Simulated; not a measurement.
**C2H10AlN: a spread of methods and bases**

How do the results and run time of C2H10AlN respond when the settings are drawn wide?

Program: an electronic-structure code, Gaussian basis. Level of theory: the settings change from run to run. These are calculated values, not measurements.

## 1. The geometry

An earlier PBE0-D4 in a triple-zeta def2 set relaxation fixed the geometry.

14 atoms, charge 0, spin multiplicity 1.

Atoms are counted from 1 here; the program's logs count them from 0.

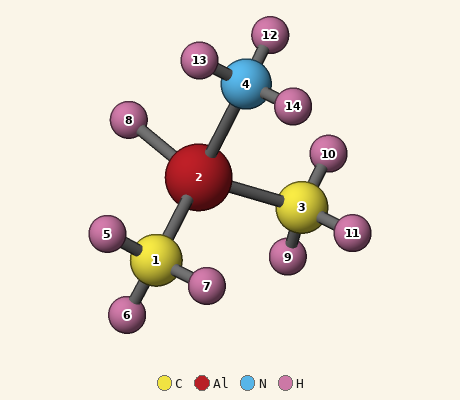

The structure; carbon yellow, aluminium red, nitrogen blue, hydrogen pink; atoms are numbered from 1 in the order of the file.

## 2. rPW86-PBE/def2-TZVPP

This run has finite nuclei, D3(BJ) with three-body dispersion.

in.yaml

```yaml
crystal:
  periodic: [false, false, false]
  atoms:
    - {symbol: C, position_ang: [-0.930458, 1.052034, -1.294199]}
    - {symbol: Al, position_ang: [-0.487363, 0.155828, 0.411721]}
    - {symbol: C, position_ang: [1.171895, 0.702987, 1.337517]}
    - {symbol: N, position_ang: [0.055794, -1.722420, -0.271673]}
    - {symbol: H, position_ang: [-1.740387, 0.556718, -1.841697]}
    - {symbol: H, position_ang: [-1.265644, 2.080000, -1.116922]}
    - {symbol: H, position_ang: [-0.071171, 1.122501, -1.971651]}
    - {symbol: H, position_ang: [-1.723435, -0.307002, 1.337815]}
    - {symbol: H, position_ang: [1.055482, 1.694632, 1.788725]}
    - {symbol: H, position_ang: [1.451137, 0.026889, 2.153601]}
    - {symbol: H, position_ang: [2.031586, 0.773391, 0.660583]}
    - {symbol: H, position_ang: [0.306133, -2.325845, 0.504759]}
    - {symbol: H, position_ang: [-0.715533, -2.158492, -0.766178]}
    - {symbol: H, position_ang: [0.848764, -1.680421, -0.903602]}
basis:
  gaussian: {orbitals: def2-TZVPP, nuclear_model: gaussian}
hamiltonian: {xc: {name: rPW86-PBE}, dispersion: d3bjatm}
output: {forces: true}
```

Command:

```sh
$ dft run in.yaml --threads 4 --pin off --events-out ev --progress --plain --max-ram 10444MiB
```

The log of the run, shortened:

```text
Functional definition: rPW86-PBE
  name "rPW86-PBE"
  cite "Murray, Lee & Langreth, J. Chem. Theory Comput. 5, 2754 (2009) doi:10.1021/ct900365q"
  cite "Perdew, Burke & Ernzerhof, Phys. Rev. Lett. 77, 3865 (1996) doi:10.1103/PhysRevLett.77.3865"
  parent pbe
[...]
1374 factors; their error is unknown
[...]
mean field -10343.15098388 eV, -380.1037878181 hartree, gradient 2.8e-5 eV, S^2 0.000000; 0 other end points of the search recorded, 0 dependent functions left out
[...]
reference -10343.15111278 eV, -380.1037925552 hartree; 21, 21 occupied and 254, 254 virtual orbitals, 1374 factors
Total energy: -10343.40454965 eV, -380.1131061882 hartree
Atom 0 at    -0.930458     1.052034    -1.294199 Å, force    -0.017887     0.020667    -0.027912 eV/Å
Atom 1 at    -0.487363     0.155828     0.411721 Å, force    -0.169797     0.087970     0.147304 eV/Å
Atom 2 at     1.171895     0.702987     1.337517 Å, force     0.025469     0.013531     0.026390 eV/Å
Atom 3 at     0.055794    -1.722420    -0.271673 Å, force    -0.032720     0.081053     0.036778 eV/Å
Atom 4 at    -1.740387     0.556718    -1.841697 Å, force    -0.074312    -0.038585    -0.064687 eV/Å
Atom 5 at    -1.265644     2.080000    -1.116922 Å, force    -0.032771     0.097154     0.000984 eV/Å
Atom 6 at    -0.071171     1.122501    -1.971651 Å, force     0.073532     0.011274    -0.074412 eV/Å
Atom 7 at    -1.723435    -0.307002     1.337815 Å, force     0.000948    -0.001998    -0.000993 eV/Å
Atom 8 at     1.055482     1.694632     1.788725 Å, force     0.004068     0.091028     0.046941 eV/Å
Atom 9 at     1.451137     0.026889     2.153601 Å, force     0.040446    -0.057679     0.078961 eV/Å
Atom 10 at     2.031586     0.773391     0.660583 Å, force     0.090129     0.008531    -0.053722 eV/Å
Atom 11 at     0.306133    -2.325845     0.504759 Å, force     0.065711    -0.164090     0.158968 eV/Å
Atom 12 at    -0.715533    -2.158492    -0.766178 Å, force    -0.159678    -0.127192    -0.121743 eV/Å
Atom 13 at     0.848764    -1.680421    -0.903602 Å, force     0.186863    -0.021663    -0.152857 eV/Å
Dipole moment:     0.334009    -0.905901    -0.387177 e Å
```

Wall time 4.7 s (4 threads of Arm Neoverse V2, shared host).

Largest force 0.242 eV/Å, dipole 5.00 D.

## 3. r2SCAN/pcseg-2

Set apart from the defaults: unrestricted orbitals, rVV10 dispersion, the search for lower states set to light.

Changes to in.yaml since step 2:

```diff
@@ -18,4 +18,6 @@
 basis:
-  gaussian: {orbitals: def2-TZVPP, nuclear_model: gaussian}
-hamiltonian: {xc: {name: rPW86-PBE}, dispersion: d3bjatm}
+  gaussian: {orbitals: pcseg-2}
+magnetization: {spin_polarized: true, initial_magnetization: 0}
+hamiltonian: {xc: {name: r2SCAN}, dispersion: rvv10}
+scf: {lower_state_search: light}
 output: {forces: true}
```

Launched as before.

The log of the run, shortened:

```text
Functional definition: r2SCAN+rVV10
  name "r2SCAN+rVV10"
  cite "Furness, Kaplan, Ning, Perdew & Sun, J. Phys. Chem. Lett. 11, 8208 (2020) doi:10.1021/acs.jpclett.0c02405"
  cite "Furness, Kaplan, Ning, Perdew & Sun, J. Phys. Chem. Lett. 11, 9248 (2020) doi:10.1021/acs.jpclett.0c03077"
  cite "Vydrov & Van Voorhis, J. Chem. Phys. 133, 244103 (2010) doi:10.1063/1.3521275"
  cite "Sabatini, Gorni & de Gironcoli, Phys. Rev. B 87, 041108(R) (2013) doi:10.1103/PhysRevB.87.041108"
  cite "Ning et al., Phys. Rev. B 106, 075422 (2022) doi:10.1103/PhysRevB.106.075422"
  parent "r2scan"
[...]
1252 factors; their error is unknown
[...]
mean field -10322.39623201 eV, -379.3410647549 hartree, gradient 6.2e-5 eV, S^2 0.000000; 0 other end points of the search recorded, 0 dependent functions left out
[...]
Atom 4 at    -1.740387     0.556718    -1.841697 Å, force     0.011951     0.020354    -0.004435 eV/Å
Atom 5 at    -1.265644     2.080000    -1.116922 Å, force     0.001720    -0.014876    -0.030431 eV/Å
Atom 6 at    -0.071171     1.122501    -1.971651 Å, force    -0.019342     0.008415    -0.003102 eV/Å
Atom 7 at    -1.723435    -0.307002     1.337815 Å, force     0.024293     0.014887    -0.017383 eV/Å
Atom 8 at     1.055482     1.694632     1.788725 Å, force     0.027963    -0.019221     0.002217 eV/Å
Atom 9 at     1.451137     0.026889     2.153601 Å, force     0.009618     0.020730    -0.007368 eV/Å
Atom 10 at     2.031586     0.773391     0.660583 Å, force    -0.000321     0.005261     0.020593 eV/Å
Atom 11 at     0.306133    -2.325845     0.504759 Å, force     0.005341    -0.016690    -0.021603 eV/Å
Atom 12 at    -0.715533    -2.158492    -0.766178 Å, force     0.020166    -0.019171    -0.003586 eV/Å
Atom 13 at     0.848764    -1.680421    -0.903602 Å, force    -0.001304    -0.026241    -0.002234 eV/Å
Dipole moment:     0.339721    -0.925831    -0.394382 e Å
```

Wall time 8.5 s (4 threads of Arm Neoverse V2, shared host).

Largest force 0.106 eV/Å, dipole 5.10 D, ⟨S²⟩ 0.000.

## 4. wPBEh/def2-TZVPP

Changes to in.yaml since step 3:

```diff
@@ -18,6 +18,4 @@
 basis:
-  gaussian: {orbitals: pcseg-2}
-magnetization: {spin_polarized: true, initial_magnetization: 0}
-hamiltonian: {xc: {name: r2SCAN}, dispersion: rvv10}
-scf: {lower_state_search: light}
+  gaussian: {orbitals: def2-TZVPP}
+hamiltonian: {xc: {name: wPBEh}}
 output: {forces: true}
```

The command is unchanged.

The log of the run, shortened:

```text
Functional definition: wPBEh
  name "wPBEh"
  cite "Heyd, Scuseria & Ernzerhof, J. Chem. Phys. 118, 8207 (2003) doi:10.1063/1.1564060"
  cite "Krukau, Vydrov, Izmaylov & Scuseria, J. Chem. Phys. 125, 224106 (2006) doi:10.1063/1.2404663"
  cite "Heyd & Scuseria, J. Chem. Phys. 120, 7274 (2004) doi:10.1063/1.1668634"
  cite "Ernzerhof & Perdew, J. Chem. Phys. 109, 3313 (1998) doi:10.1063/1.476928"
  cite "Perdew, Burke & Ernzerhof, Phys. Rev. Lett. 77, 3865 (1996) doi:10.1103/PhysRevLett.77.3865"
  parent pbe
[...]
1405 factors; their error is unknown
129 factors; integrals over basis functions are off by at most 4.2e-7 eV
[...]
mean field -10320.09758045 eV, -379.2565908681 hartree, gradient 4.6e-5 eV, S^2 0.000000; 0 other end points of the search recorded, 0 dependent functions left out
[...]
Atom 4 at    -1.740387     0.556718    -1.841697 Å, force     0.021978     0.018909     0.007979 eV/Å
Atom 5 at    -1.265644     2.080000    -1.116922 Å, force     0.006529    -0.024873    -0.013219 eV/Å
Atom 6 at    -0.071171     1.122501    -1.971651 Å, force    -0.029166     0.002350     0.011625 eV/Å
Atom 7 at    -1.723435    -0.307002     1.337815 Å, force     0.013922     0.007707    -0.010077 eV/Å
Atom 8 at     1.055482     1.694632     1.788725 Å, force     0.011170    -0.025656    -0.007569 eV/Å
Atom 9 at     1.451137     0.026889     2.153601 Å, force    -0.000237     0.022563    -0.019851 eV/Å
Atom 10 at     2.031586     0.773391     0.660583 Å, force    -0.017577     0.000423     0.026033 eV/Å
Atom 11 at     0.306133    -2.325845     0.504759 Å, force    -0.009927     0.019721    -0.052109 eV/Å
Atom 12 at    -0.715533    -2.158492    -0.766178 Å, force     0.050800     0.009723     0.023145 eV/Å
Atom 13 at     0.848764    -1.680421    -0.903602 Å, force    -0.042653    -0.021148     0.031678 eV/Å
Dipole moment:     0.338310    -0.916283    -0.391991 e Å
```

Wall time 3.7 s (4 threads of Arm Neoverse V2, shared host); peak memory 0.82 GiB.

Largest force 0.057 eV/Å, dipole 5.06 D.

## 5. r2SCAN0/ANO-RCC-VTZP

Set apart from the defaults: multiplicity 3, atoms shaken by 0.03 Å, a grid of angular degree 23, the search for lower states set to light.

in.yaml

```yaml
crystal:
  periodic: [false, false, false]
  atoms:
    - {symbol: C, position_ang: [-0.941762, 1.021989, -1.257387]}
    - {symbol: Al, position_ang: [-0.498800, 0.145303, 0.382342]}
    - {symbol: C, position_ang: [1.163647, 0.752774, 1.390096]}
    - {symbol: N, position_ang: [0.015387, -1.698274, -0.259650]}
    - {symbol: H, position_ang: [-1.729399, 0.532844, -1.892711]}
    - {symbol: H, position_ang: [-1.248345, 2.095773, -1.088489]}
    - {symbol: H, position_ang: [-0.095269, 1.164147, -1.993179]}
    - {symbol: H, position_ang: [-1.776567, -0.275597, 1.346398]}
    - {symbol: H, position_ang: [1.074974, 1.733925, 1.782907]}
    - {symbol: H, position_ang: [1.449464, 0.110878, 2.193536]}
    - {symbol: H, position_ang: [1.987560, 0.763667, 0.651701]}
    - {symbol: H, position_ang: [0.300952, -2.343788, 0.478768]}
    - {symbol: H, position_ang: [-0.748968, -2.195813, -0.805125]}
    - {symbol: H, position_ang: [0.821938, -1.678528, -0.897490]}
basis:
  gaussian: {orbitals: ANO-RCC-VTZP, final_grid: {core_spheres: 8, valence_spheres: 7, degree: 23}}
magnetization: {spin_polarized: true, initial_magnetization: 2}
hamiltonian: {xc: {name: r2SCAN0}}
scf: {lower_state_search: light}
output: {forces: true}
```

The command is unchanged.

The log of the run, shortened:

```text
Functional definition: r2SCAN0
  name "r2SCAN0"
  cite "Bursch, Neugebauer, Ehlert & Grimme, J. Chem. Phys. 156, 134105 (2022) doi:10.1063/5.0086040"
  cite "Furness, Kaplan, Ning, Perdew & Sun, J. Phys. Chem. Lett. 11, 8208 (2020) doi:10.1021/acs.jpclett.0c02405"
  cite "Furness, Kaplan, Ning, Perdew & Sun, J. Phys. Chem. Lett. 11, 9248 (2020) doi:10.1021/acs.jpclett.0c03077"
  parent r2scan
[...]
1672 factors; their error is unknown
[...]
mean field -10331.87263501 eV, -379.6893161419 hartree, gradient 1.4e-5 eV, S^2 2.022050; 5 other end points of the search recorded, 0 dependent functions left out
[...]
reference -10331.87267174 eV, -379.6893174915 hartree; 22, 20 occupied and 242, 244 virtual orbitals, 1672 factors
Total energy: -10331.87267174 eV, -379.6893174915 hartree
Relativity: scalar
[...]
Atom 4 at    -1.729399     0.532844    -1.892711 Å, force     0.537842     0.309179     0.909370 eV/Å
Atom 5 at    -1.248345     2.095773    -1.088489 Å, force    -0.048111    -1.043418    -0.144875 eV/Å
Atom 6 at    -0.095269     1.164147    -1.993179 Å, force    -0.647313    -0.404549     0.907940 eV/Å
Atom 7 at    -1.776567    -0.275597     1.346398 Å, force     0.382937     0.428036     0.598807 eV/Å
Atom 8 at     1.074974     1.733925     1.782907 Å, force    -0.817026     1.060833     0.199019 eV/Å
Atom 9 at     1.449464     0.110878     2.193536 Å, force    -0.423834    -0.882569     0.313619 eV/Å
Atom 10 at     1.987560     0.763667     0.651701 Å, force    -1.059453    -0.438079    -0.391380 eV/Å
Atom 11 at     0.300952    -2.343788     0.478768 Å, force    -0.020612    -0.191947     0.192031 eV/Å
Atom 12 at    -0.748968    -2.195813    -0.805125 Å, force     0.641693     0.478368     0.553889 eV/Å
Atom 13 at     0.821938    -1.678528    -0.897490 Å, force     0.071313     0.070462    -0.084736 eV/Å
Dipole moment:    -0.116482     1.096099     0.474157 e Å
```

Wall time 26 s (4 threads of Arm Neoverse V2, shared host); peak memory 1.3 GiB.

Largest force 2.763 eV/Å, dipole 5.76 D, ⟨S²⟩ 2.022.

## 6. B97M-V/aug-cc-pVTZ

This run has charge -1, multiplicity 2, finite nuclei.

in.yaml

```yaml
crystal:
  periodic: [false, false, false]
  atoms:
    - {symbol: C, position_ang: [-0.930458, 1.052034, -1.294199]}
    - {symbol: Al, position_ang: [-0.487363, 0.155828, 0.411721]}
    - {symbol: C, position_ang: [1.171895, 0.702987, 1.337517]}
    - {symbol: N, position_ang: [0.055794, -1.722420, -0.271673]}
    - {symbol: H, position_ang: [-1.740387, 0.556718, -1.841697]}
    - {symbol: H, position_ang: [-1.265644, 2.080000, -1.116922]}
    - {symbol: H, position_ang: [-0.071171, 1.122501, -1.971651]}
    - {symbol: H, position_ang: [-1.723435, -0.307002, 1.337815]}
    - {symbol: H, position_ang: [1.055482, 1.694632, 1.788725]}
    - {symbol: H, position_ang: [1.451137, 0.026889, 2.153601]}
    - {symbol: H, position_ang: [2.031586, 0.773391, 0.660583]}
    - {symbol: H, position_ang: [0.306133, -2.325845, 0.504759]}
    - {symbol: H, position_ang: [-0.715533, -2.158492, -0.766178]}
    - {symbol: H, position_ang: [0.848764, -1.680421, -0.903602]}
basis:
  gaussian: {orbitals: aug-cc-pVTZ, nuclear_model: gaussian}
total_charge: -1
magnetization: {spin_polarized: true, initial_magnetization: 1}
hamiltonian: {xc: {name: B97M-V}}
output: {forces: true}
```

Launched as before.

The log of the run, shortened:

```text
Functional definition: B97M-V
  name "B97M-V"
  cite "Mardirossian & Head-Gordon, J. Chem. Phys. 142, 074111 (2015) doi:10.1063/1.4907719"
  cite "Becke, J. Chem. Phys. 107, 8554 (1997) doi:10.1063/1.475007"
  cite "Vydrov & Van Voorhis, J. Chem. Phys. 133, 244103 (2010) doi:10.1063/1.3521275"
  # Of w^i u^j: cxij and so on, Table III.
[...]
  gx(w, u) = cx00 + cx01*u + cx02*u^2 + (cx10 + cx11*u)*w
  gss(w, u) = css00 + css02*u^2 + css10*w + (css32*w^3 + css42*w^4)*u^2
  gos(w, u) = cos00 + cos01*u + cos03*u^3 + cos10*w + cos32*w^3*u^2
[...]
      + integral(e_c_pw_mod_opposite_spin*gos(b97_w_opposite, b97_u_opposite)) + vv10(b, c)
1591 factors; their error is unknown
[...]
mean field -10325.62046372 eV, -379.4595530847 hartree, gradient 9.2e-6 eV, S^2 0.752082; 10 other end points of the search recorded, 0 dependent functions left out
[...]
Atom 4 at    -1.740387     0.556718    -1.841697 Å, force     0.131872     0.039726     0.052341 eV/Å
Atom 5 at    -1.265644     2.080000    -1.116922 Å, force     0.001251     0.001661    -0.074607 eV/Å
Atom 6 at    -0.071171     1.122501    -1.971651 Å, force    -0.150513    -0.041839     0.101567 eV/Å
Atom 7 at    -1.723435    -0.307002     1.337815 Å, force    -0.115707     0.199412     0.119018 eV/Å
Atom 8 at     1.055482     1.694632     1.788725 Å, force     0.072594    -0.010192     0.014491 eV/Å
Atom 9 at     1.451137     0.026889     2.153601 Å, force    -0.015179     0.064097    -0.131790 eV/Å
Atom 10 at     2.031586     0.773391     0.660583 Å, force    -0.137820    -0.043913     0.117335 eV/Å
Atom 11 at     0.306133    -2.325845     0.504759 Å, force     0.087060    -0.230597    -0.015517 eV/Å
Atom 12 at    -0.715533    -2.158492    -0.766178 Å, force     0.005257    -0.217337    -0.117694 eV/Å
Atom 13 at     0.848764    -1.680421    -0.903602 Å, force     0.073853    -0.167206    -0.081039 eV/Å
Dipole moment:    -0.069443     0.734954     0.153321 e Å
```

Wall time 2.1 min (4 threads of Arm Neoverse V2, shared host); peak memory 3.1 GiB.

Largest force 0.837 eV/Å, ⟨S²⟩ 0.752.

## 7. RPBE/cc-pVTZ

This run has a point charge of 0.50 e beside it, D3(BJ) dispersion, high accuracy.

Changes to in.yaml since step 6:

```diff
@@ -18,6 +18,5 @@
 basis:
-  gaussian: {orbitals: aug-cc-pVTZ, nuclear_model: gaussian}
-total_charge: -1
-magnetization: {spin_polarized: true, initial_magnetization: 1}
-hamiltonian: {xc: {name: B97M-V}}
+  gaussian: {orbitals: cc-pVTZ, point_charges: [{charge: 0.50, position_ang: [6.085, 0.488, -0.162]}]}
+hamiltonian: {xc: {name: RPBE}, dispersion: d3bj}
+accuracy: high
 output: {forces: true}
```

Same command.

The log of the run, shortened:

```text
Functional definition: RPBE
  name "RPBE"
  cite "Hammer, Hansen & Nørskov, Phys. Rev. B 59, 7413 (1999) doi:10.1103/PhysRevB.59.7413"
  cite "Perdew, Burke & Ernzerhof, Phys. Rev. Lett. 77, 3865 (1996) doi:10.1103/PhysRevLett.77.3865"
[...]
4828 factors; integrals over basis functions are off by at most 2.1e-8 eV
[...]
mean field -10326.49220018 eV, -379.4915888087 hartree, gradient 1.4e-8 eV, S^2 0.000000; 0 other end points of the search recorded, 0 dependent functions left out
[...]
reference -10326.49220510 eV, -379.4915889896 hartree; 21, 21 occupied and 243, 243 virtual orbitals, 4828 factors
Total energy: -10327.81015998 eV, -379.5400229381 hartree
Atom 0 at    -0.930458     1.052034    -1.294199 Å, force     0.045464    -0.022412     0.043293 eV/Å
Atom 1 at    -0.487363     0.155828     0.411721 Å, force    -0.223971     0.033511    -0.020287 eV/Å
[...]
Atom 4 at    -1.740387     0.556718    -1.841697 Å, force    -0.138084    -0.104240    -0.083757 eV/Å
Atom 5 at    -1.265644     2.080000    -1.116922 Å, force    -0.061739     0.191304     0.041004 eV/Å
Atom 6 at    -0.071171     1.122501    -1.971651 Å, force     0.172986     0.011858    -0.147317 eV/Å
Atom 7 at    -1.723435    -0.307002     1.337815 Å, force    -0.062692    -0.040595     0.093462 eV/Å
Atom 8 at     1.055482     1.694632     1.788725 Å, force    -0.034397     0.186666     0.074547 eV/Å
Atom 9 at     1.451137     0.026889     2.153601 Å, force     0.041331    -0.144542     0.161077 eV/Å
Atom 10 at     2.031586     0.773391     0.660583 Å, force     0.202390     0.017327    -0.195806 eV/Å
Atom 11 at     0.306133    -2.325845     0.504759 Å, force     0.055846    -0.206299     0.225638 eV/Å
Atom 12 at    -0.715533    -2.158492    -0.766178 Å, force    -0.234791    -0.136676    -0.154380 eV/Å
Atom 13 at     0.848764    -1.680421    -0.903602 Å, force     0.203835    -0.016732    -0.208644 eV/Å
Dipole moment:     0.215657    -0.911373    -0.384724 e Å
```

It took 15 s on 4 threads of Arm Neoverse V2, shared host; peak memory 1.9 GiB.

Largest force 0.312 eV/Å, dipole 4.86 D.

## 8. B97/cc-pVTZ

Options: atoms shaken by 0.03 Å.

in.yaml

```yaml
crystal:
  periodic: [false, false, false]
  atoms:
    - {symbol: C, position_ang: [-0.913708, 1.113061, -1.267799]}
    - {symbol: Al, position_ang: [-0.469432, 0.083234, 0.431832]}
    - {symbol: C, position_ang: [1.181497, 0.676912, 1.379007]}
    - {symbol: N, position_ang: [0.107864, -1.692700, -0.232833]}
    - {symbol: H, position_ang: [-1.705708, 0.576430, -1.841961]}
    - {symbol: H, position_ang: [-1.276464, 2.048696, -1.161090]}
    - {symbol: H, position_ang: [-0.026844, 1.165464, -1.953239]}
    - {symbol: H, position_ang: [-1.707682, -0.304397, 1.348643]}
    - {symbol: H, position_ang: [1.029977, 1.680664, 1.787779]}
    - {symbol: H, position_ang: [1.409127, 0.042951, 2.145482]}
    - {symbol: H, position_ang: [2.061694, 0.768201, 0.670769]}
    - {symbol: H, position_ang: [0.324325, -2.353329, 0.568108]}
    - {symbol: H, position_ang: [-0.757275, -2.142863, -0.779845]}
    - {symbol: H, position_ang: [0.829047, -1.721849, -0.916937]}
basis:
  gaussian: {orbitals: cc-pVTZ}
hamiltonian: {xc: {name: B97}}
output: {forces: true}
```

Same command.

The log of the run, shortened:

```text
Functional definition: B97
  name "B97"
  cite "Becke, J. Chem. Phys. 107, 8554 (1997) doi:10.1063/1.475007"
[...]
      + integral(e_c_pw_opposite_spin*poly(b97_u_opposite, cos0, cos1, cos2))
1388 factors; their error is unknown
[...]
mean field -10324.33500585 eV, -379.4123133794 hartree, gradient 8.7e-6 eV, S^2 0.000000; 0 other end points of the search recorded, 0 dependent functions left out
[...]
reference -10324.33503710 eV, -379.4123145277 hartree; 21, 21 occupied and 243, 243 virtual orbitals, 1388 factors
Total energy: -10324.33503710 eV, -379.4123145277 hartree
Atom 0 at    -0.913708     1.113061    -1.267799 Å, force     1.326022    -3.952240    -0.953338 eV/Å
Atom 1 at    -0.469432     0.083234     0.431832 Å, force     0.081478     1.599882    -0.243593 eV/Å
Atom 2 at     1.181497     0.676912     1.379007 Å, force    -0.130057     1.827871    -2.917856 eV/Å
[...]
Atom 4 at    -1.705708     0.576430    -1.841961 Å, force     0.353381     0.118162     0.167004 eV/Å
Atom 5 at    -1.276464     2.048696    -1.161090 Å, force    -1.077876     3.305236     0.616083 eV/Å
Atom 6 at    -0.026844     1.165464    -1.953239 Å, force    -0.529222     0.026224     0.425574 eV/Å
Atom 7 at    -1.707682    -0.304397     1.348643 Å, force    -0.236008    -0.250894     0.153541 eV/Å
Atom 8 at     1.029977     1.680664     1.787779 Å, force     0.019281     0.024652     0.098438 eV/Å
Atom 9 at     1.409127     0.042951     2.145482 Å, force     0.920334    -1.731969     2.275241 eV/Å
Atom 10 at     2.061694     0.768201     0.670769 Å, force    -0.729382    -0.178921     0.716195 eV/Å
Atom 11 at     0.324325    -2.353329     0.568108 Å, force    -0.192325     0.948382    -1.402171 eV/Å
Atom 12 at    -0.757275    -2.142863    -0.779845 Å, force     2.279647     1.103309     1.693417 eV/Å
Atom 13 at     0.829047    -1.721849    -0.916937 Å, force     1.071374     0.019808    -0.410677 eV/Å
Dipole moment:     0.308090    -1.057782    -0.396948 e Å
```

It took 6 s on 4 threads of Arm Neoverse V2, shared host; peak memory 0.77 GiB.

Largest force 4.276 eV/Å, dipole 5.62 D.

(Continued in part 2 of 2.)
